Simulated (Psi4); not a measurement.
**wB97X/6-311+G(d,p) run of SO2F2 (sulfuryl fluoride)**

What is the vertical electron affinity of SO2F2 (sulfuryl fluoride) at wB97X/6-311+G**? 

Program for the calculation: Psi4 1.11.

**Measured values to compare with.**

NIST CCCBDB quotes, for the gas: dipole moment 1.12 D.

How close the calculation comes is told below.

### Step 1. Starting point

The species is SO2F2 (5 atoms), meant as a singlet with charge 0. As SMILES, `O=S(=O)(F)F`. The coordinates come from a PBE0-D4/def2-TZVP relaxation.

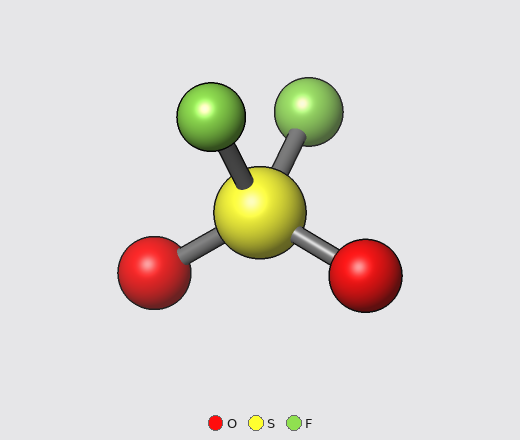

Viewed from a chosen angle; oxygen red, sulfur yellow, fluorine green.

### Step 2. Energy and forces at wB97X/6-311+G(d,p)

Contents of job.inp:

```
memory 1.6 GB

molecule {
  0 1
  O
  S 1 R2
  O 2 R3 1 A3
  F 2 R4 3 A4 1 D4
  F 2 R5 3 A5 4 D5

  R2 = 1.404085
  R3 = 1.404045
  A3 = 124.86098
  R4 = 1.539041
  A4 = 108.11909
  D4 = -128.79758
  R5 = 1.539095
  A5 = 108.11494
  D5 = -102.40338
  symmetry c1
  no_reorient
  no_com
}

set {
  basis 6-311+G**
  puream true
  e_convergence 1e-09
  d_convergence 1e-08
  scf_type pk
  dft_radial_points 99
  dft_spherical_points 590
}

e, wfn = gradient('wb97x', return_wfn=True)
oeprop(wfn, 'WIBERG_LOWDIN_INDICES', 'MAYER_INDICES', 'QUADRUPOLE', title='WB97X')
```

On the command line:

```console
psi4 -n 1 job.inp job.out
```

job.out:

```text
[...]
  Running in c1 symmetry.
[...]
  Nuclear repulsion =  291.836095137060738
[...]
  Multiplicity = 1
[...]
  Nalpha       = 25
  Nbeta        = 25
[...]
    Number of basis functions: 118
[...]
   @RKS iter   1:  -747.93960495407873    7.93718e-01   8.40970e-03 ADIIS/DIIS
[...]
   @RKS iter  12:  -748.27359307903964   -4.66116e-12   2.91414e-09 DIIS
[...]
    Orbital Energies [Eh]
    ---------------------
    Doubly Occupied:
       1A    -89.180306     2A    -24.845577     3A    -24.845559
       4A    -19.270136     5A    -19.270116     6A     -8.348140
       7A     -6.311233     8A     -6.310008     9A     -6.306207
      10A     -1.516848    11A     -1.437466    12A     -1.312550
      13A     -1.244858    14A     -0.873235    15A     -0.788685
      16A     -0.720121    17A     -0.709792    18A     -0.656882
      19A     -0.651924    20A     -0.624407    21A     -0.602689
      22A     -0.561228    23A     -0.548599    24A     -0.504063
      25A     -0.487885
[...]
  @RKS Final Energy:  -748.27359307903964
   => Energetics <=
    Nuclear Repulsion Energy =            291.8360951370607381
    One-Electron Energy =               -1612.3162110623047738
    Two-Electron Energy =                 619.5939383061963781
    DFT Exchange-Correlation Energy =     -47.3874154599919564
    Empirical Dispersion Energy =           0.0000000000000000
    VV10 Nonlocal Energy =                  0.0000000000000000
    Total Energy =                       -748.2735930790396424
[...]
  -Total Gradient:
     Atom            X                  Y                   Z
    ------   -----------------  -----------------  -----------------
       1        0.000006962440    -0.001037483826     0.018596597009
       2        0.000024863924     0.017208752937     0.009058242084
       3       -0.000004068371     0.014708868984    -0.011521808057
       4       -0.019122344549    -0.015398546764    -0.008049432356
       5        0.019095126231    -0.015380416710    -0.008029767360
[...]
 Multipole Moments:
 ------------------------------------------------------------------------------------
     Multipole            Electronic (a.u.)      Nuclear  (a.u.)        Total (a.u.)
 ------------------------------------------------------------------------------------
 L = 1.  Multiply by 2.5417464519 to convert [e a0] to [Debye]
 Dipole X            :          0.0000651            0.0000261            0.0000912
 Dipole Y            :          1.7711730           -1.4371781            0.3339948
 Dipole Z            :          0.9248572           -0.7503155            0.1745417
 Magnitude           :                                                    0.3768519
 L = 2.  Multiply by 1.3450342976 to convert [e a0^2] to [Debye ang]
 Quadrupole XX       :       -107.5846660           83.5395993          -24.0450667
 Quadrupole XY       :          0.0002525           -0.0001388            0.0001137
[...]
```

It took 28 s on 1 thread of AMD EPYC 9R45 (Zen 5), shared host; peak memory 0.88 GiB.

### Step 3. The doublet anion at the same level

Contents of calc.in:

```
memory 1600 mb

molecule molecule1 {
  -1 2
  O
  S 1 r2
  O 2 r3 1 a3
  F 2 r4 3 a4 1 d4
  F 2 r5 3 a5 4 d5

  r2 = 1.404085
  r3 = 1.404045
  a3 = 124.86098
  r4 = 1.539041
  a4 = 108.11909
  d4 = -128.79758
  r5 = 1.539095
  a5 = 108.11494
  d5 = -102.40338
  symmetry c1
  no_reorient
  no_com
}

set basis 6-311+G**
set reference uks
set puream true
set e_convergence 1e-09
set d_convergence 1e-08
set scf_type pk
set dft_radial_points 99
set dft_spherical_points 590
set maxiter 200

e_tot, wfn = gradient('wb97x', return_wfn=True)
print_variables()
```

On the command line:

```console
psi4 -n 1 calc.in calc.out
```

calc.out:

```text
[...]
  Running in c1 symmetry.
[...]
  Nuclear repulsion =  291.836095137060738
[...]
  Multiplicity = 2
[...]
  Nalpha       = 26
  Nbeta        = 25
[...]
    Number of basis functions: 118
[...]
   @UKS iter   1:  -747.84732193855496    8.86001e-01   8.80457e-03 DIIS/ADIIS
[...]
   @UKS iter  19:  -748.22921075693159   -1.50067e-11   7.31840e-09 DIIS
[...]
   @S^2 Observed:                7.516209626E-01
[...]
    Orbital Energies [Eh]
    ---------------------
    Alpha Occupied:
       1A    -88.956280     2A    -24.631576     3A    -24.631551
       4A    -19.060316     5A    -19.060300     6A     -8.125947
       7A     -6.088129     8A     -6.087430     9A     -6.084232
      10A     -1.306791    11A     -1.229416    12A     -1.106658
      13A     -1.040011    14A     -0.670598    15A     -0.583334
      16A     -0.517738    17A     -0.505612    18A     -0.454026
      19A     -0.446139    20A     -0.420666    21A     -0.405212
      22A     -0.362347    23A     -0.346648    24A     -0.301675
      25A     -0.286860    26A      0.043154
    Alpha Virtual:
[...]
  @UKS Final Energy:  -748.22921075693159
   => Energetics <=
    Nuclear Repulsion Energy =            291.8360951370607381
    One-Electron Energy =               -1622.7534703003457253
    Two-Electron Energy =                 630.1539456995225237
    DFT Exchange-Correlation Energy =     -47.4657812931691225
    Empirical Dispersion Energy =           0.0000000000000000
    VV10 Nonlocal Energy =                  0.0000000000000000
    Total Energy =                       -748.2292107569315931
[...]
 Multipole Moments:
 ------------------------------------------------------------------------------------
     Multipole            Electronic (a.u.)      Nuclear  (a.u.)        Total (a.u.)
 ------------------------------------------------------------------------------------
 L = 1.  Multiply by 2.5417464519 to convert [e a0] to [Debye]
 Dipole X            :         -0.0000488            0.0000261           -0.0000227
 Dipole Y            :          1.7163199           -1.4371781            0.2791417
 Dipole Z            :          0.8959574           -0.7503155            0.1456419
 Magnitude           :                                                    0.3148518
[...]
  -Total Gradient:
     Atom            X                  Y                   Z
    ------   -----------------  -----------------  -----------------
       1       -0.000002024344     0.002258422148     0.059753140566
       2        0.000030034882     0.044661318257     0.023378620302
       3       -0.000009660632     0.050366896624    -0.032338401098
       4       -0.060704703745    -0.048549653363    -0.025347885745
       5        0.060686899304    -0.048542514494    -0.025342982722
[...]
```

Run time: 47 s. Hardware: 1 thread of AMD EPYC 9R45 (Zen 5), shared host; peak memory 0.88 GiB.

### Step 4. What came out

At wB97X/6-311+G**:

| quantity | value |
| --- | --- |
| singlet SO2F2: total energy | -748.27359 Eh |
| singlet SO2F2: dipole moment | 0.96 D |
| singlet SO2F2: HOMO energy | -13.28 eV |
| singlet SO2F2: LUMO energy | 1.31 eV |
| singlet SO2F2: HOMO–LUMO gap | 14.59 eV |
| singlet SO2F2: largest force on an atom | 1.329 eV/Å |
| doublet anion: total energy | -748.22921 Eh |
| doublet anion: HOMO energy (highest over α and β) | 1.17 eV |
| doublet anion: LUMO energy (lowest over α and β) | 5.72 eV |
| doublet anion: ⟨S²⟩ | 0.752 |
| doublet anion: largest force on an atom | 4.204 eV/Å |
| vertical electron affinity (to the doublet anion) | -1.208 eV |

In words: The anion lies 1.21 eV (117 kJ/mol) above the neutral: the electron isn't bound at this level, and such a value depends on the basis. The largest force (singlet SO2F2) is 1.33 eV/Å: the shape isn't a stationary point for this species at this level. At wB97X/6-311+G**: The measured dipole moment is 1.12 D (NIST CCCBDB); the computed value is 0.16 D (14 %) too low. The HOMO (doublet anion) lies at positive energy, 1.17 eV; only total energies tell whether the electron is bound.
